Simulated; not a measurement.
Run report: CH$_{6}$Cl$_{2}$Si, geometry relaxation (part 1 of 2)

System: CH$_{6}$Cl$_{2}$Si.
Method: RKS PBE0-D4/def2-TZVP.

The geometry is a transition state displaced along its imaginary mode. The reaction was set up to form Si1–H7 and C2–H6 and to break Si1–C2 and H6–H7 (atoms counted from 1 in the order of the input); sticks are drawn by distance alone. Figures and captions count atoms from 1; the log counts them from 0 in places.

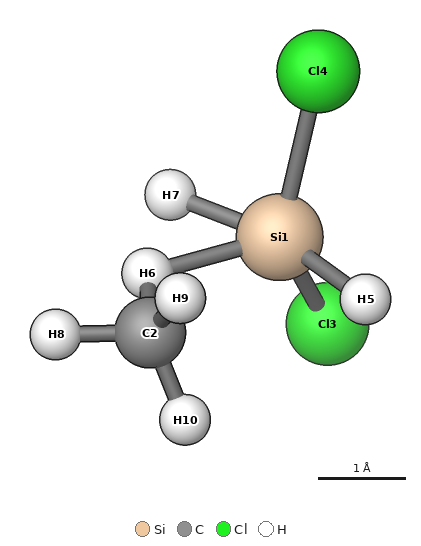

**Figure 1.** The input geometry (ball-and-stick view, seen at a tilt; atoms are numbered from 1 in the order of the input).

**Key numbers**

- outcome: converged
- total energy: −34049.1693 eV
- mean-field energy: −34049.0138 eV
- dispersion energy: −0.1555 eV
- SCF solution under orbital rotations: stable
- largest force (length of the vector) at the end: 0.001 eV/Å
- dipole moment: 1.27 D
- hardware: 4 threads of AMD EPYC, 15 GiB of memory available, shared host
- wall time: 23 s (CPU time 82 s)
- peak memory: 0.48 GiB

**Input**
```yaml
crystal:
  periodic: [false, false, false]
  atoms:
    - {symbol: Si, position_ang: [-0.738123, 0.590787, -0.386218]}
    - {symbol: C, position_ang: [0.964795, -0.660132, 0.407900]}
    - {symbol: Cl, position_ang: [-1.669885, -0.188730, -2.055463]}
    - {symbol: Cl, position_ang: [-1.219491, 2.225281, 0.780707]}
    - {symbol: H, position_ang: [0.413254, 1.268675, -1.144562]}
    - {symbol: H, position_ang: [-0.107363, -0.614132, 0.540238]}
    - {symbol: H, position_ang: [-1.532163, -0.317452, 0.512075]}
    - {symbol: H, position_ang: [0.979895, -1.491732, 1.114190]}
    - {symbol: H, position_ang: [1.562671, 0.173641, 0.799318]}
    - {symbol: H, position_ang: [1.346311, -0.986107, -0.568184]}
basis:
  gaussian: {orbitals: def2-TZVP}
hamiltonian: {xc: pbe0, dispersion: d4}
relax: {f_tol: 0.005, max_steps: 200}
```

Command:
```bash
dft run in.yaml --threads 4 --pin off --events-out ev --progress --plain --max-ram 9574MiB
```

**Output**
```
Functional definition: PBE0
  name "PBE0"
  cite "Adamo & Barone, J. Chem. Phys. 110, 6158 (1999) doi:10.1063/1.478522"
  cite "Perdew, Burke & Ernzerhof, Phys. Rev. Lett. 77, 3865 (1996) doi:10.1103/PhysRevLett.77.3865"
  parent pbe
  parameter a = 0.25
  parameter kappa = 0.804
  parameter beta = 0.06672455060314922
  exchange = (1 - a)*pbe_x(kappa = kappa, mu = beta*pi^2/3) + a*exact_x
  correlation = pbe_c(beta = beta)
1248 factors; their error is unknown
mean field evaluation 1: about -34042.1104 eV, gradient 4.5e1 eV
mean field evaluation 2: about -34041.3176 eV, gradient 4.5e1 eV
mean field evaluation 4: about -34046.4357 eV, gradient 1.6e0 eV
mean field evaluation 8: about -34046.4446 eV, gradient 1.2e-1 eV
mean field evaluation 16: about -34046.5450 eV, gradient 1.4e-4 eV
mean field -34046.54504842 eV, -1251.1874529523 hartree, gradient 3.3e-5 eV, S^2 0.000000; 0 other end points of the search recorded, 0 dependent functions left out
the calculation of the forces begins
reference -34046.54507879 eV, -1251.1874540684 hartree; 30, 30 occupied and 148, 148 virtual orbitals, 1248 factors
relax step   1: F+E_penalty+E_count = -34046.74859951 eV  Δ(F+E_penalty+E_count) = +0.000e0 eV  max|allowed force component| = 2.605e0 eV/Å  Δτ_max = 0.0000 Å  (27 SCF iters, accepted)
these checks for a lower state are left out or cut short: starts, cluster_reference, orbital_swaps, neighbouring_geometries, increment
1248 factors; their error is unknown
mean field -34047.12608157 eV, -1251.2088055268 hartree, gradient 1.1e-5 eV, S^2 0.000000; 0 other end points of the search recorded, 0 dependent functions left out
[... from here on the field's lines of each further geometry are left out, up to the last ...]
relax step   2: F+E_penalty+E_count = -34047.32330248 eV  Δ(F+E_penalty+E_count) = -5.747e-1 eV  max|allowed force component| = 1.344e0 eV/Å  Δτ_max = 0.1947 Å  (29 SCF iters, accepted)
relax step   3: F+E_penalty+E_count = -34047.96536421 eV  Δ(F+E_penalty+E_count) = -6.421e-1 eV  max|allowed force component| = 1.630e0 eV/Å  Δτ_max = 0.1998 Å  (35 SCF iters, accepted)
relax step   4: F+E_penalty+E_count = -34048.51432357 eV  Δ(F+E_penalty+E_count) = -5.490e-1 eV  max|allowed force component| = 4.726e-1 eV/Å  Δτ_max = 0.1958 Å  (28 SCF iters, accepted)
relax step   5: F+E_penalty+E_count = -34048.81859594 eV  Δ(F+E_penalty+E_count) = -3.043e-1 eV  max|allowed force component| = 3.406e-1 eV/Å  Δτ_max = 0.2000 Å  (27 SCF iters, accepted)
relax step   6: F+E_penalty+E_count = -34049.05513428 eV  Δ(F+E_penalty+E_count) = -2.365e-1 eV  max|allowed force component| = 2.159e-1 eV/Å  Δτ_max = 0.2000 Å  (28 SCF iters, accepted)
relax step   7: F+E_penalty+E_count = -34049.13472466 eV  Δ(F+E_penalty+E_count) = -7.959e-2 eV  max|allowed force component| = 2.646e-1 eV/Å  Δτ_max = 0.1947 Å  (28 SCF iters, accepted)
relax step   8: F+E_penalty+E_count = -34049.15675347 eV  Δ(F+E_penalty+E_count) = -2.203e-2 eV  max|allowed force component| = 1.950e-1 eV/Å  Δτ_max = 0.2000 Å  (28 SCF iters, accepted)
relax step   9: F+E_penalty+E_count = -34049.16734664 eV  Δ(F+E_penalty+E_count) = -1.059e-2 eV  max|allowed force component| = 3.825e-2 eV/Å  Δτ_max = 0.0862 Å  (29 SCF iters, accepted)
relax step  10: F+E_penalty+E_count = -34049.16814122 eV  Δ(F+E_penalty+E_count) = -7.946e-4 eV  max|allowed force component| = 1.446e-2 eV/Å  Δτ_max = 0.0403 Å  (28 SCF iters, accepted)
relax step  11: F+E_penalty+E_count = -34049.16850214 eV  Δ(F+E_penalty+E_count) = -3.609e-4 eV  max|allowed force component| = 3.015e-2 eV/Å  Δτ_max = 0.0496 Å  (27 SCF iters, accepted)
relax step  12: F+E_penalty+E_count = -34049.16867069 eV  Δ(F+E_penalty+E_count) = -1.685e-4 eV  max|allowed force component| = 2.326e-2 eV/Å  Δτ_max = 0.0404 Å  (28 SCF iters, accepted)
relax step  13: F+E_penalty+E_count = -34049.16877698 eV  Δ(F+E_penalty+E_count) = -1.063e-4 eV  max|allowed force component| = 2.095e-2 eV/Å  Δτ_max = 0.0307 Å  (29 SCF iters, accepted)
relax step  14: F+E_penalty+E_count = -34049.16886545 eV  Δ(F+E_penalty+E_count) = -8.847e-5 eV  max|allowed force component| = 2.474e-2 eV/Å  Δτ_max = 0.0266 Å  (28 SCF iters, accepted)
relax step  15: F+E_penalty+E_count = -34049.16893246 eV  Δ(F+E_penalty+E_count) = -6.701e-5 eV  max|allowed force component| = 3.179e-2 eV/Å  Δτ_max = 0.0227 Å  (29 SCF iters, accepted)
relax step  16: F+E_penalty+E_count = -34049.16893651 eV  Δ(F+E_penalty+E_count) = -4.049e-6 eV  max|allowed force component| = 5.218e-2 eV/Å  Δτ_max = 0.0309 Å  (28 SCF iters, accepted)
relax step  17: F+E_penalty+E_count = -34049.16876393 eV  Δ(F+E_penalty+E_count) = +1.726e-4 eV  max|allowed force component| = 8.844e-2 eV/Å  Δτ_max = 0.0399 Å  (28 SCF iters, rejected (line search))
relax step  18: F+E_penalty+E_count = -34049.16911536 eV  Δ(F+E_penalty+E_count) = -1.789e-4 eV  max|allowed force component| = 1.161e-2 eV/Å  Δτ_max = 0.0195 Å  (29 SCF iters, accepted)
relax step  19: F+E_penalty+E_count = -34049.16916721 eV  Δ(F+E_penalty+E_count) = -5.185e-5 eV  max|allowed force component| = 9.654e-3 eV/Å  Δτ_max = 0.0155 Å  (28 SCF iters, accepted)
relax step  20: F+E_penalty+E_count = -34049.16920362 eV  Δ(F+E_penalty+E_count) = -3.641e-5 eV  max|allowed force component| = 1.139e-2 eV/Å  Δτ_max = 0.0172 Å  (30 SCF iters, accepted)
relax step  21: F+E_penalty+E_count = -34049.16924097 eV  Δ(F+E_penalty+E_count) = -3.735e-5 eV  max|allowed force component| = 7.238e-3 eV/Å  Δτ_max = 0.0250 Å  (29 SCF iters, accepted)
relax step  22: F+E_penalty+E_count = -34049.16925067 eV  Δ(F+E_penalty+E_count) = -9.710e-6 eV  max|allowed force component| = 5.548e-3 eV/Å  Δτ_max = 0.0080 Å  (29 SCF iters, accepted)
the calculation of the forces begins
reference -34049.01380981 eV, -1251.2781782602 hartree; 30, 30 occupied and 148, 148 virtual orbitals, 1248 factors
relax step  23: F+E_penalty+E_count = -34049.16925508 eV  Δ(F+E_penalty+E_count) = -4.409e-6 eV  max|allowed force component| = 1.344e-3 eV/Å  Δτ_max = 0.0056 Å  (30 SCF iters, accepted)
```

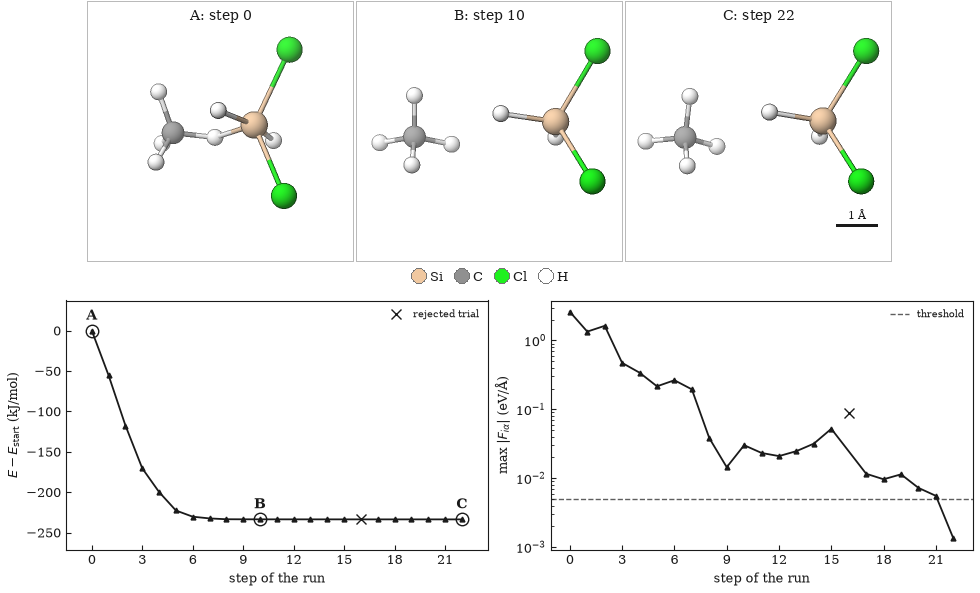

**Figure 2.** Frames of the relaxation (ball-and-stick view, seen at a tilt) above the curves, on which the letters mark them (the first geometry is step 0 here and step 1 in the log).

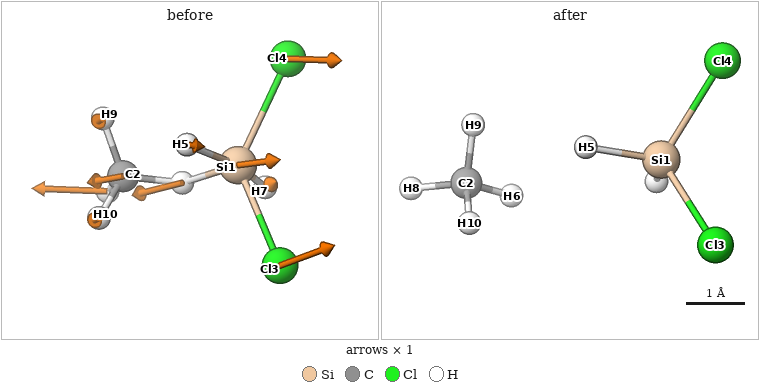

**Figure 3.** Before (left) and after (right) the relaxation, at one scale (ball-and-stick view, seen at a tilt). The orange arrows give the displacements, at true length. The energy falls by 233.6 kJ/mol in 22 geometry steps. Largest force component: 2.6 eV/Å at the start, 0.0013 eV/Å at the end. The line search rejected the trial step at point 16 (counted from 0) and went back. The atom that moves furthest after the best rigid fit is H8 (1.34 Å). Largest moves by element: H 1.34 Å, Cl 1.25 Å, Si 0.90 Å, C 0.84 Å. Distances before and after: Si1–H6 1.646 → 3.841 Å, Si1–H5 1.536 → 1.475 Å, Si1–H7 1.504 → 1.475 Å, Si1–Cl4 2.065 → 2.041 Å. Bonds break: Si1–H6 (1.65 → 3.84 Å). Among the angles that change: H5–Si1–H7 163.1° → 113.0°, H6–C2–H8 88.1° → 109.4°, Cl3–Si1–Cl4 130.6° → 110.1°. (Atoms are counted from 1 in the order of the input.)

```
1248 factors; their error is unknown
mean field -34049.01377530 eV, -1251.2781769917 hartree, gradient 2.4e-5 eV, S^2 0.000000; 1 other end points of the search recorded, 0 dependent functions left out
the calculation of the forces begins
reference -34049.01380981 eV, -1251.2781782602 hartree; 30, 30 occupied and 148, 148 virtual orbitals, 1248 factors
Total energy: -34049.16928960 eV, -1251.2838920369 hartree
Atom 0 at    -1.373849     1.123167    -0.738855 Å, force     0.000772    -0.000710     0.001041 eV/Å
Atom 1 at     1.475622    -1.204814     0.792012 Å, force     0.000135     0.000153    -0.000147 eV/Å
Atom 2 at    -2.421753     0.724131    -2.444168 Å, force     0.000445    -0.000004     0.000186 eV/Å
Atom 3 at    -2.020385     2.873951     0.087056 Å, force     0.000037     0.000206    -0.000058 eV/Å
Atom 4 at     0.050872     1.271413    -1.090485 Å, force    -0.001344    -0.000220    -0.000118 eV/Å
Atom 5 at     0.544669    -1.552936     1.238711 Å, force     0.000912     0.000153    -0.000265 eV/Å
Atom 6 at    -1.618747     0.034143     0.225056 Å, force     0.000145     0.000681    -0.001041 eV/Å
Atom 7 at     2.304016    -1.803023     1.170051 Å, force    -0.000820     0.000414    -0.000214 eV/Å
Atom 8 at     1.637561    -0.158911     1.052403 Å, force    -0.000158    -0.000388     0.000257 eV/Å
Atom 9 at     1.421896    -1.307022    -0.291781 Å, force    -0.000125    -0.000284     0.000359 eV/Å
Dipole moment:     0.191326    -0.153499     0.099992 e Å
```

**Trajectory as extended XYZ (Å, eV, eV/Å), 21 of the 23 frames kept, from step=1 to step=23**
```
10
Properties=species:S:1:pos:R:3:forces:R:3 step=1 energy=-34046.74860
Si   -0.7381    0.5908   -0.3862   -0.9836   1.3622  -0.9897
C     0.9648   -0.6601    0.4079    2.6045  -0.6872   0.2114
Cl   -1.6699   -0.1887   -2.0555   -0.1826   0.0694  -0.4649
Cl   -1.2195    2.2253    0.7807   -0.1044   0.4820   0.0284
H     0.4133    1.2687   -1.1446   -0.4971  -0.6524   0.6299
H    -0.1074   -0.6141    0.5402   -0.3664  -0.2838   0.2968
H    -1.5322   -0.3175    0.5121   -0.3431   0.1811  -0.0958
H     0.9799   -1.4917    1.1142    0.6290  -0.3043   0.1449
H     1.5627    0.1736    0.7993   -0.4084  -0.2263  -0.0538
H     1.3463   -0.9861   -0.5682   -0.3480   0.0592   0.2928
10
Properties=species:S:1:pos:R:3:forces:R:3 step=2 energy=-34047.32330
Si   -0.8291    0.5968   -0.3766   -1.3206   1.3439  -0.9330
C     1.0496   -0.6981    0.4272    0.8367  -1.0993   0.8235
Cl   -1.7207   -0.1025   -2.1301   -0.0702   0.2029  -0.0808
Cl   -1.2696    2.3197    0.7174   -0.0831   0.1261  -0.1746
H     0.3931    1.1567   -1.0471   -0.2714  -0.4215   0.4037
H    -0.0465   -0.6496    0.5606    0.4256  -0.2258   0.1207
H    -1.7157   -0.2562    0.4905    0.4745   0.0022  -0.0802
H     1.1548   -1.5412    1.1278    0.5087   0.0543  -0.1318
H     1.5998    0.1669    0.7977   -0.2590  -0.0368  -0.0277
H     1.3842   -0.9922   -0.5674   -0.2411   0.0541   0.0802
10
Properties=species:S:1:pos:R:3:forces:R:3 step=3 energy=-34047.96536
Si   -0.9563    0.6623   -0.4118   -0.4125   1.6305  -1.3271
C     1.1092   -0.7700    0.4795    0.1890  -0.7562   0.6176
Cl   -1.8003    0.0147   -2.2094   -0.1314   0.4007   0.2251
Cl   -1.3502    2.4297    0.6290   -0.2299  -0.1294  -0.3971
H     0.3703    1.0347   -0.9396   -0.1276  -0.2094   0.2005
H     0.0231   -0.7025    0.5947    0.3868  -0.3074   0.1994
H    -1.6545   -0.2303    0.4576   -0.2807  -0.6306   0.5824
H     1.3415   -1.6074    1.1539    0.3683   0.2207  -0.2441
H     1.5665    0.1632    0.8040    0.1123  -0.1468   0.0299
H     1.3505   -0.9942   -0.5580    0.1258  -0.0721   0.1134
10
Properties=species:S:1:pos:R:3:forces:R:3 step=4 energy=-34048.51432
Si   -1.0783    0.7709   -0.4850   -0.1544   0.4209  -0.3403
C     1.1886   -0.8566    0.5409    0.0499  -0.1310   0.0981
Cl   -1.9218    0.1552   -2.2712   -0.1882   0.4726   0.2022
Cl   -1.4785    2.5325    0.5232   -0.2933  -0.0836  -0.4520
H     0.3259    1.0035   -0.9058   -0.3006  -0.2049   0.2223
H     0.1135   -0.7708    0.6384   -0.0118  -0.3353   0.2890
H    -1.6408   -0.2238    0.4497    0.1650   0.0534  -0.0701
H     1.5008   -1.6809    1.1913    0.2204   0.2239  -0.2221
H     1.6029    0.1104    0.8362    0.2444  -0.2720   0.0624
H     1.3877   -1.0404   -0.5177    0.2685  -0.1439   0.2106
10
Properties=species:S:1:pos:R:3:forces:R:3 step=5 energy=-34048.81860
Si   -1.1243    0.8092   -0.5103   -0.1784   0.3406  -0.2677
C     1.2424   -0.9109    0.5786    0.0124  -0.0212   0.0085
Cl   -2.0285    0.3233   -2.2877   -0.1379   0.2635   0.0795
Cl   -1.6053    2.5939    0.3813   -0.1899  -0.0078  -0.2405
H     0.2992    0.9773   -0.8791   -0.2199  -0.1732   0.1826
H     0.1662   -0.8597    0.7060    0.0019  -0.3093   0.2648
H    -1.6322   -0.2066    0.4338    0.1751   0.0495  -0.0687
H     1.6318   -1.7230    1.2062    0.0701   0.2954  -0.2589
H     1.6328    0.0722    0.8607    0.2183  -0.2993   0.0562
H     1.4178   -1.0756   -0.4894    0.2483  -0.1382   0.2443
```
